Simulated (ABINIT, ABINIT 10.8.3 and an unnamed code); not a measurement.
# Do two plane-wave codes agree on SnS2 (Berndtite-2T)?

Aim: repeat a many-body step on SnS2 (Berndtite-2T) in a second program.

Calculated with ABINIT 10.8.3 and the unnamed code; PBE and many-body steps on it, plane waves.

The database entry behind the starting cell differs from later determinations by our own check (c about 0.5 % short), so it need not match the best structure at ambient conditions.

## Step 1: Starting point

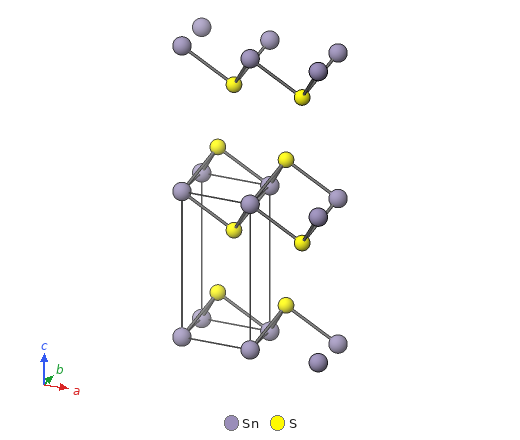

Start, viewed slightly off an axis; tin purple, sulfur yellow. 2×1×2 cells are drawn. Bonds to atoms that aren't drawn are left out. Some periodic images of atoms are drawn too.

Coordinates:

```cif
data_structure
_symmetry_space_group_name_H-M 'P 1'
_symmetry_Int_Tables_number 1
_cell_length_a 3.6390
_cell_length_b 3.6390
_cell_length_c 5.8680
_cell_angle_alpha 90.000
_cell_angle_beta 90.000
_cell_angle_gamma 120.000
_cell_volume 67.30
loop_
_atom_site_label
_atom_site_type_symbol
_atom_site_fract_x
_atom_site_fract_y
_atom_site_fract_z
_atom_site_occupancy
Sn1 Sn 0.00000 0.00000 0.00000 1
S2 S 0.33333 0.66667 0.25000 1
S3 S 0.66667 0.33333 0.75000 1
```

The cell and positions come from the Crystallography Open Database and are kept as given unless a step says otherwise.

## Step 2: Empty states on the mesh, 3×3×4 mesh, 457 bands

This step: ABINIT 10.8.3; DFT, PBE, plane waves, norm-conserving pseudopotentials.

The sums over transitions need many empty states on a uniform mesh; this step solves for them.

run.abi reads:

```
acell 3*1.0 Angstrom
rprim 
  3.639000000016 -0.000000000004 0.000000000000
  -1.819500000005 3.151466444388 0.000000000000
  0.000000000000 0.000000000000 5.868000000000
ntypat 2
znucl 50 16
natom 3
typat 1 2 2
xred 
  0.000000000000 0.000000000000 0.000000000000
  0.333333333333 0.666666666667 0.250000000000
  0.666666666667 0.333333333333 0.750000000000
pp_dirpath "pseudos"
pseudos "Sn.upf, S.upf"
ecut 38
ngkpt 3 3 4
nshiftk 1
shiftk 0 0 0
kptopt 1
chksymbreak 0
irdden 1
istwfk *1
nband 457
prtvol 0
optdriver 6
gwr_task "HDIAGO"
paral_kgb 0
occopt 1
indata_prefix "in"
outdata_prefix "out"
tmpdata_prefix "tmp"
```

Command:

```bash
$ OMP_NUM_THREADS=1 mpirun -n 8 abinit run.abi > log
```

Numbers of over 12 decimals in the logs are rounded to 6 here.

What it wrote:

```text
.Version 10.8.3 of ABINIT. v10.8.2 released Aug 2026.

 Symmetries : space group P-3 m 1 (#164); Bravais hP (primitive hexag.)
[... echo of the input left out ...]
== DATASET  1 ==================================================================
-   mpi_nproc: 8, omp_nthreads: 1 (-1 if OMP is not activated)

--- !DatasetInfo
iteration_state: {dtset: 1, }
dimensions: {natom: 3, nkpt: 10, mband: 457, nsppol: 1, nspinor: 1, nspden: 1, mpw: 5155, }
cutoff_energies: {ecut:  38.0, pawecutdg:  -1.0, }
[...]
Indirect band gap semiconductor
 Fundamental gap:     1.733 (eV)
   VBM:     4.862 (eV) at k: [ 0.0000E+00,  0.0000E+00,  0.0000E+00]
   CBM:     6.594 (eV) at k: [-3.3333E-01,  0.0000E+00,  2.5000E-01]
 Direct gap:         1.967 (eV) at k: [ 0.0000E+00,  0.0000E+00,  0.0000E+00]

== END DATASET(S) ==============================================================
================================================================================

 -outvars: echo values of variables after computation  --------
           etotal      0.0000000000E+00
            nband         457
             nkpt          10
          spgroup         164
 [... the other variables as echoed above ...]

 Calculation completed.
```

Numbers from this step:

* gap: 1.733 eV
* k of the valence top: 0, 0, 0
* k of the conduction bottom: -0.3333, 0, 0.25
* least direct gap: 1.967 eV
* k points computed: 10
* lowest point of the top converged band, above the valence top: 188.3102 eV

On this mesh the gap is 1.733 eV.

The density comes from a self-consistent run that is not shown.

## Step 3: Screening, 3×3×4 mesh, 193 bands, screening to 176.9 eV

The RPA dielectric matrix is built and inverted for each q.

This step: RPA screening on PBE, plane waves, norm-conserving pseudopotentials.

Edit run.abi of step 2 so:

```diff
@@ -21,10 +21,11 @@
 chksymbreak 0
-irdden 1
 istwfk *1
-nband 457
-prtvol 0
-optdriver 6
-gwr_task "HDIAGO"
-paral_kgb 0
 occopt 1
+irdwfk 1
+optdriver 3
+nband 193
+ecuteps 6.5
+inclvkb 2
+awtr 1
+symchi 1
 indata_prefix "in"
```

What it wrote:

```text
.Version 10.8.3 of ABINIT. v10.8.2 released Aug 2026.

 Symmetries : space group P-3 m 1 (#164); Bravais hP (primitive hexag.)
[... echo of the input left out ...]
== DATASET  1 ==================================================================
-   mpi_nproc: 8, omp_nthreads: 1 (-1 if OMP is not activated)

--- !DatasetInfo
iteration_state: {dtset: 1, }
dimensions: {natom: 3, nkpt: 10, mband: 193, nsppol: 1, nspinor: 1, nspden: 1, mpw: 5155, }
cutoff_energies: {ecut:  38.0, pawecutdg:  -1.0, }
electrons: {nelect:   3.40000000E+01, charge:   0.00000000E+00, occopt:   1.00000000E+00, tsmear:   1.00000000E-02, }

 SCREENING: Calculation of the susceptibility and dielectric matrices

 Based on a program developped by R.W. Godby, V. Olevano, G. Onida, and L. Reining.
 Incorporated in ABINIT by V. Olevano, G.-M. Rignanese, and M. Torrent.
.Using double precision arithmetic ; gwpc =  8

[... cell and pseudopotentials left out ...]
--------------------------------------------------------------------------------

 ==== K-mesh for the wavefunctions ====
 Number of points in the irreducible wedge :    10
[... list of points left out ...]
 Together with 12 symmetry operations and time-reversal symmetry
 yields    36 points in the full Brillouin Zone.

 ==== Q-mesh for the screening function ====
 Number of points in the irreducible wedge :    10
[... list of points left out ...]
 Together with 12 symmetry operations and time-reversal symmetry
 yields    36 points in the full Brillouin Zone.

 setmesh: FFT mesh size selected  =    24x   24x   45
          total number of points  =        25920

 vcoul_init : cutoff-mode = AUXILIARY_FUNCTION
 q-points for optical limit:   1
     1)      0.000010    0.000020    0.000030

- screening: taking advantage of time-reversal symmetry
- Maximum band index for partially occupied states nbvw = 17
- Remaining bands to be divided among processors   nbcw = 176
- Number of bands treated by each node ~22

 Number of electrons calculated from density =   34.0000; Expected =   34.0000
 average of density, n =  0.074868
 r_s =    1.4719
 omega_plasma =   26.3939 [eV]

 calculating chi0 at frequencies [eV] :
  1    0.000000E+00    0.000000E+00
  2    0.000000E+00    2.639395E+01

--------------------------------------------------------------------------------
  q-point number  1        q = ( 0.000000, 0.000000, 0.000000) [r.l.u.]
--------------------------------------------------------------------------------
[... chi0 elements left out ...]
 For q-point:  0.000010 0.000020 0.000030
  dielectric constant =  10.8508
  dielectric constant without local fields =  12.6274

  Average fulfillment of the sum rule on Im[epsilon] for q-point    1 :     74.98  [%]
[... wings left out ...]
  q-point number  2        q = ( 0.333333, 0.000000, 0.000000) [r.l.u.]
--------------------------------------------------------------------------------
[... chi0 elements left out ...]
  Average fulfillment of the sum rule on Im[epsilon] for q-point    2 :     78.67  [%]

 [... 8 further q-points ...]
```

Hardware: 8 MPI ranks.

Numbers from this step:

- ε∞ with local fields, on this mesh, along the program's q direction: 10.85
- the same without local fields: 12.63
- plasma frequency: 26.39 eV
- plane waves in the screening matrix: 373

Local fields lower ε∞ by 14 %. On a Γ-centred mesh this coarse the value itself is usually too large, while a short band sum pulls it down.

## Step 4: ABINIT, norm-conserving, Godby-Needs plasmon pole

The self-energy is evaluated for the states that the input lists, and the levels follow from it, in one-shot runs by the linearised quasiparticle equation.

This step: G0W0 on PBE, plane waves, norm-conserving pseudopotentials.

Edit run.abi of step 3 so:

```diff
@@ -24,8 +24,17 @@
 irdwfk 1
-optdriver 3
+optdriver 4
 nband 193
+gwcalctyp 0
+ecutsigx 38
+symsigma 1
+nkptgw 2
+kptgw 
+  0.0000000000 0.0000000000 0.0000000000
+  -0.3333333333 0.0000000000 0.2500000000
+bdgw 
+  15 19
+  16 19
 ecuteps 6.5
-inclvkb 2
-awtr 1
-symchi 1
+irdscr 1
+ppmodel 1
 indata_prefix "in"
```

What it wrote:

```text
.Version 10.8.3 of ABINIT. v10.8.2 released Aug 2026.

 Symmetries : space group P-3 m 1 (#164); Bravais hP (primitive hexag.)
[... echo of the input left out ...]
== DATASET  1 ==================================================================
-   mpi_nproc: 8, omp_nthreads: 1 (-1 if OMP is not activated)

--- !DatasetInfo
iteration_state: {dtset: 1, }
dimensions: {natom: 3, nkpt: 10, mband: 193, nsppol: 1, nspinor: 1, nspden: 1, mpw: 5155, }
cutoff_energies: {ecut:  38.0, pawecutdg:  -1.0, }
electrons: {nelect:   3.40000000E+01, charge:   0.00000000E+00, occopt:   1.00000000E+00, tsmear:   1.00000000E-02, }

 SIGMA: Calculation of the GW corrections

 Based on a program developped by R.W. Godby, V. Olevano, G. Onida, and L. Reining.
 Incorporated in ABINIT by V. Olevano, G.-M. Rignanese, and M. Torrent.
.Using double precision arithmetic ; gwpc =  8

[... cell and pseudopotentials left out ...]
--------------------------------------------------------------------------------

 ==== K-mesh for the wavefunctions ====
 Number of points in the irreducible wedge :    10
[... list of points left out ...]
 Together with 12 symmetry operations and time-reversal symmetry
 yields    36 points in the full Brillouin Zone.

 ==== Q-mesh for screening function ====
 Number of points in the irreducible wedge :    10
[... list of points left out ...]
 Together with 12 symmetry operations and time-reversal symmetry
 yields    36 points in the full Brillouin Zone.

 vcoul_init : cutoff-mode = AUXILIARY_FUNCTION
 q-points for optical limit:   1
     1)      0.000010    0.000020    0.000030
 setmesh: FFT mesh size selected  =    36x   36x   64
          total number of points  =        82944

 Number of electrons calculated from density =   34.0000; Expected =   34.0000
 average of density, n =  0.074868
 r_s =    1.4719
 omega_plasma =   26.3939 [eV]

 === KS Band Gaps ===
  >>>> For spin  1
   Minimum direct gap =   1.9668 [eV], located at k-point      :   0.0000  0.0000  0.0000
   Fundamental gap    =   1.7326 [eV], Top of valence bands at :   0.0000  0.0000  0.0000
                                       Bottom of conduction at :  -0.3333  0.0000  0.2500
 SIGMA fundamental parameters:
 PLASMON POLE MODEL  1
 number of plane-waves for SigmaX                 5155
 number of plane-waves for SigmaC and W            373
 number of plane-waves for wavefunctions          5155
 number of bands                                   193
 number of independent spin polarizations            1
 number of spinorial components                      1
 number of k-points in IBZ                          10
 number of q-points in IBZ                          10
 number of symmetry operations                      12
 number of k-points in BZ                           36
 number of q-points in BZ                           36
 number of frequencies for dSigma/dE                 9
 frequency step for dSigma/dE [eV]                0.25
 number of omega for Sigma on real axis              0
 max omega for Sigma on real axis  [eV]           0.00
 zcut for avoiding poles [eV]                     0.10

 EPSILON^-1 parameters (SCR file):
 dimension of the eps^-1 matrix on file            373
 dimension of the eps^-1 matrix used               373
 number of plane-waves for wavefunctions          5155
 number of bands                                   193
 number of q-points in IBZ                          10
 number of frequencies                               2
 number of real frequencies                          1
 number of imag frequencies                          1

 matrix elements of self-energy operator (all in [eV])

 Perturbative Calculation

--- !SelfEnergy_ee
iteration_state: {dtset: 1, }
kpoint     : [   0.000,    0.000,    0.000, ]
spin       : 1
KS_gap     :    1.967
QP_gap     :    2.990
Delta_QP_KS:    1.023
data: !SigmaeeData |
     Band     E0 <VxcDFT>   SigX SigC(E0)      Z dSigC/dE  Sig(E)    E-E0       E
       15   4.476 -13.684 -16.146   1.769   0.775  -0.290 -14.222  -0.538   3.938
       16   4.476 -13.684 -16.146   1.769   0.775  -0.290 -14.222  -0.538   3.938
       17   4.862 -13.525 -15.648   1.427   0.780  -0.282 -14.068  -0.543   4.319
       18   6.828 -13.105  -9.127  -3.382   0.804  -0.243 -12.625   0.480   7.308
       19   8.516 -10.945  -6.271  -4.123   0.814  -0.228 -10.497   0.448   8.964

--- !SelfEnergy_ee
iteration_state: {dtset: 1, }
kpoint     : [  -0.333,    0.000,    0.250, ]
spin       : 1
KS_gap     :    2.150
QP_gap     :    3.179
Delta_QP_KS:    1.029
data: !SigmaeeData |
     Band     E0 <VxcDFT>   SigX SigC(E0)      Z dSigC/dE  Sig(E)    E-E0       E
       16   4.028 -13.011 -15.554   1.775   0.779  -0.283 -13.609  -0.599   3.429
       17   4.444 -13.515 -15.948   1.719   0.776  -0.288 -14.069  -0.555   3.889
       18   6.594 -12.705  -8.907  -3.207   0.803  -0.245 -12.230   0.475   7.069
       19   9.768 -11.195  -6.414  -4.215   0.807  -0.239 -10.738   0.457  10.225

== END DATASET(S) ==============================================================
================================================================================

 -outvars: echo values of variables after computation  --------
           etotal      0.0000000000E+00
            nband         193
             nkpt          10
          spgroup         164
 [... the other variables as echoed above ...]

 Calculation completed.
```

Numbers from this step:

```
G0W0 gap on the points computed              : 2.75 eV
starting gap on the mesh                     : 1.733 eV
k of the valence top                         : 0, 0, 0
k of the conduction bottom                   : -0.3333, 0, 0.25
Z at the valence top                         : 0.78
Z at the conduction bottom                   : 0.803
least direct G0W0 gap on the computed points : 2.989 eV
```

The gap on the mesh goes from 1.73 eV to 2.75 eV, a correction of +1.02 eV.

## Step 5: unnamed code, norm-conserving, Godby-Needs plasmon pole

This step: unnamed code; G0W0 on PBE, plane waves, norm-conserving pseudopotentials.

G0W0 replaces the xc potential by the self-energy, built once from these orbitals. Only a window of levels is corrected, while the sums run over the empty bands that the input names.

input.yaml reads:

```yaml
crystal:
  lattice:
    - [3.639, 0.0, 0.0]
    - [-1.8195, 3.1514664444, 0.0]
    - [0.0, 0.0, 5.868]
  atoms:
    - { symbol: Sn, position: [0.0, 0.0, 0.0] }
    - { symbol: S, position: [0.3333333333, 0.6666666667, 0.25] }
    - { symbol: S, position: [0.6666666667, 0.3333333333, 0.75] }
kpoints:
  mp_grid: { grid: [3, 3, 4] }
hamiltonian:
  xc: pbe
  pseudopotentials: { kind: nc, accuracy: stringent }
scf:
  occupations: { method: fixed }
gw:
  n_empty_bands: 176
  ecut_chi: 176.87
  qp_bands: [v2, c2]
  qp_kpoints: [[0.0, 0.0, 0.0], [-0.3333333333333, 0.0, 0.25]]
  screening: { model: godby_needs }
  pair_densities: pseudo
  plasmon_pole_fit_frequency: 26.3939
basis:
  ecutwfc: 1034.03
```

Command:

```bash
$ dft run input.yaml --threads 8 --pin off --max-ram 14745MiB --backend cpu --events-out ev --progress --plain --runs-dir out
```

What it wrote:

```text
Warning: basis.ecutwfc = 1034.03 eV is below the records' recommended 1387.780699 eV, and the density's cutoff is lower with it unless basis.ecutrho_ratio is high enough to keep the records' density cutoff: compare with a run at a higher cutoff
Engine: dft, aarch64-unknown-linux-gnu
Pseudopotentials: kind: nc
Pseudopotential: Sn, nc, valence charge 22, recommended cutoff 1387.780699 eV (normal), Sn.nc.paw (PseudoDojo's, or run here from an input of PseudoDojo's; its table is named by hamiltonian.pseudopotentials.accuracy)
Pseudopotential: S, nc, valence charge 6, recommended cutoff 770 eV (normal), S.nc.paw (PseudoDojo's, or run here from an input of PseudoDojo's; its table is named by hamiltonian.pseudopotentials.accuracy)
Functional definition: PBE
  parameter kappa = 0.804
  parameter beta = 0.066725
  exchange = pbe_x(kappa = kappa, mu = beta*pi^2/3)
  correlation = pbe_c(beta = beta)
Crystal: 3 atoms, lattice volume = 67.295 Å³
Basis set: ecut = 1034.03 eV, 5155 PW (Γ)
Bands: 21, of which v1, the nominal top of the filled ones, is band 17 counted from 1 (16 counted from 0)
Symmetry: 12 space group operations
Space group: P-3m1 (ITA 164), of the structure as read, at distance tolerance 4.1e-5 Å
k-points: 10 of 36
Non-local potential: Sn, projectors of the file, l = 0: 2, l = 1: 2, l = 2: 2
Non-local potential: S, projectors of the file, l = 0: 2, l = 1: 2, l = 2: 2
Initial density: superposition of atomic densities (chi_scale 0.1, normalization cell, long waves kept (reshape's long-wave potential 0.09 eV rms))
Initial wavefunctions: pseudopotential atomic-orbital guess
Functional: x = pbe(κ = 0.804, μ = 0.219515), c = pbe(β = 0.066725)
SCF iter   1: F=—  HF=-6628.871100 eV  |F-HF|=—  |Δ(HF+E_count)|=         —  Δρ=3.84e-2  dr2=1.08e0  ethr=3.10e-3  ⟨swp⟩=5.1  Hψ=912  notcnv=0  defer=15
preconditioner: auto → Resta (q_TF=auto, 2.435 Å⁻¹)  ε∞=3.0  [insulator: Δε(μ)=1.724 eV  Ē_g=16.357 eV  n_scr=22 (ndim 8)  ℏωp=23.1 eV  f_vac=0.020  ε∞_Penn≈3.0]
SCF iter   2: F=—  HF=-6628.629639 eV  |F-HF|=—  |Δ(HF+E_count)|=   2.41e-1  Δρ=1.92e-2  dr2=2.29e-1  ethr=3.10e-3  ⟨swp⟩=2.5  Hψ=322  notcnv=0  defer=17
SCF iter   3: F=—  HF=-6628.606907 eV  |F-HF|=—  |Δ(HF+E_count)|=   2.27e-2  Δρ=4.00e-3  dr2=8.04e-3  ethr=6.75e-4  ⟨swp⟩=3.1  Hψ=325  notcnv=0  defer=17
SCF iter   4: F=—  HF=-6628.611026 eV  |F-HF|=—  |Δ(HF+E_count)|=   4.12e-3  Δρ=1.05e-3  dr2=1.10e-3  ethr=2.36e-5  ⟨swp⟩=3.0  Hψ=330  notcnv=0  defer=17
SCF iter   5: F=—  HF=-6628.611134 eV  |F-HF|=—  |Δ(HF+E_count)|=   1.08e-4  Δρ=2.91e-4  dr2=5.66e-5  ethr=3.23e-6  ⟨swp⟩=2.4  Hψ=342  notcnv=0  defer=17
SCF iter   6: F=—  HF=-6628.611236 eV  |F-HF|=—  |Δ(HF+E_count)|=   1.02e-4  Δρ=9.95e-5  dr2=9.74e-6  ethr=1.66e-7  ⟨swp⟩=2.9  Hψ=466  notcnv=0  defer=17
SCF iter   7: F=—  HF=-6628.611240 eV  |F-HF|=—  |Δ(HF+E_count)|=   4.12e-6  Δρ=2.27e-5  dr2=5.99e-7  ethr=2.86e-8  ⟨swp⟩=2.4  Hψ=294  notcnv=0  defer=18
SCF iter   8: F=-6628.611240 eV  HF=-6628.611240 eV  |F-HF|=4.34e-8  |Δ(HF+E_count)|=   1.83e-7  Δρ=3.96e-6  dr2=1.41e-8  ethr=2.94e-10  ⟨swp⟩=9.0  Hψ=1098  notcnv=0
SCF 1 converged in 8 iterations: F = -6628.611240 eV  dr2 = 1.41e-8
NSCF: frozen V_eff on 10 k-points
G₀W₀ screening: q 1/10
[... further progress lines ...]
NSCF: frozen V_eff on 1 k-points
NSCF: frozen V_eff on 1 k-points
SCF converged after 8 iterations
Free energy (F): -6628.611240 eV
Harris-Foulkes:  -6628.611240 eV  (|F-HF|=4.34e-8)
Internal energy: -6628.611240 eV  (E = F + TS)
E sigma→0 (E₀):  -6628.611240 eV
Fermi energy:    7.635772 eV
--- Per-component energies (eV) ---
  E_band       = -797.877598
  E_kinetic    = 2313.218703
  E_local      = -7645.259233  (includes V_loc(G=0)·N_el)
  E_nonlocal   = -83.815622
  E_hartree    = 2731.873124
  E_xc         = -907.700841
  E_vxc        = -845.770516  (∫ρ·V_xc dr)
  E_ewald      = -3036.927371
  E_smearing   = -0.000000  (= −TS)
  E_closure    = 0.000000  (closes the sum)
  Σ components = -6628.611240   (vs F -6628.611240, Δ=0.00e0)
--- Band table (eV; the first three rows and the last of 10) ---
  k-point 0: bands = [... 13 lower, 6.9774, 7.2533, 7.2533, 7.6358, 9.5825, 11.2612, 13.0335, 13.0335]
  k-point 1: bands = [... 13 lower, 6.9258, 6.9258, 7.3307, 7.3307, 10.2755, 11.3047, 12.8969, 12.8969]
  k-point 2: bands = [... 13 lower, 6.8891, 6.8891, 7.3937, 7.3937, 10.7405, 11.3404, 12.7690, 12.7690]
  k-point 9: bands = [... 13 lower, 3.5021, 3.9920, 7.2742, 7.2742, 10.6990, 12.9747, 12.9747, 14.6939]
--- G₀W₀: ω_p = 26.3939 eV, 36 q-points, 176 empty bands' worth ---
  eigenvalues of the whole cell's RPA ε∞ on this k-mesh (on a slab, of 1 + 4πα/V) = 6.6030, 12.5766, 12.5766; static W/v taken at q = 0 is 0.042532
  GN-PPA: 1550744/4682349 pairs with Re ω̃² < 0 across q-mesh
  bands read: the sum over 193 bands ends inside a degenerate multiplet in 2 slots, whose members it reads at an even weight; the widest, k=0: bands 193 to 194 (counted from 1) at 1/2 each
    ik  band        ε_KS         Σx   Σc(E_QP)       V_xc       Z   E_QP_lin       E_QP  E_QP is
     0    16      7.2533   -16.6469     2.2861   -13.6676  0.7666     6.5569     6.5601  root
     0    17      7.6358   -16.1528     1.9496   -13.5139  0.7698     6.9442     6.9465  root
     0    18      9.5825    -9.1402    -3.7556   -13.1128  0.7958     9.7996     9.7993  root
     0    19     11.2612    -6.2963    -4.4745   -10.9669  0.8062    11.4580    11.4573  root
     4    16      6.7950   -16.0597     2.3169   -12.9966  0.7708     6.0455     6.0488  root
     4    17      7.2229   -16.4475     2.2374   -13.4978  0.7672     6.5073     6.5105  root
     4    18      9.3470    -8.9052    -3.5612   -12.6946  0.7935     9.5754     9.5752  root
     4    19     12.5184    -6.4308    -4.5747   -11.2088  0.7998    12.7225    12.7217  root
```

It took 33 s on 8 threads; peak memory 1.4 GiB; 3.4 min of CPU time.

Numbers from this step:

```yaml
g0w0_gap_on_the_points_computed: 2.629 eV
starting_gap_on_the_mesh: 1.711 eV
z_at_the_valence_top: 0.7698
z_at_the_conduction_bottom: 0.7935
k_of_the_valence_top: 0, 0, 0
k_of_the_conduction_bottom: 0, 0.3333, 0.25
gap_by_the_linearised_equation: 2.631 eV
```

Against G0W0 in ABINIT (3×3×4 mesh, 193 bands, screening to 176.9 eV, Godby-Needs plasmon pole), the gap moves by −0.121 eV.

(Part 1 of 2 ends here.)

[Paths, hosts, dates, memory and timing lines, banners, echoed tables and standing remarks are left out of the program output.]

[Logs are printed without paths, hosts, clocks, repeated set-up lines and the standing remarks that a program may print on its own settings, such as how far it seeks lower states.]

[Runs of the session that timed out or met a known fault of the program may be left out.]

[Hosts, paths, dates, database ids (printed as entryN), source tags and the programs' standing remarks are cut or masked in the printed files.]

[G0W0 gaps are taken among the corrected bands and points alone; a level outside them can change the order at an edge.]

[Where the unnamed code stands beside ABINIT at settings called matched, ABINIT's density can come from a denser mesh and the files from another edition; pairs whose starting gaps differed by over 0.03 eV were left out, so agreement reads better than it is.]
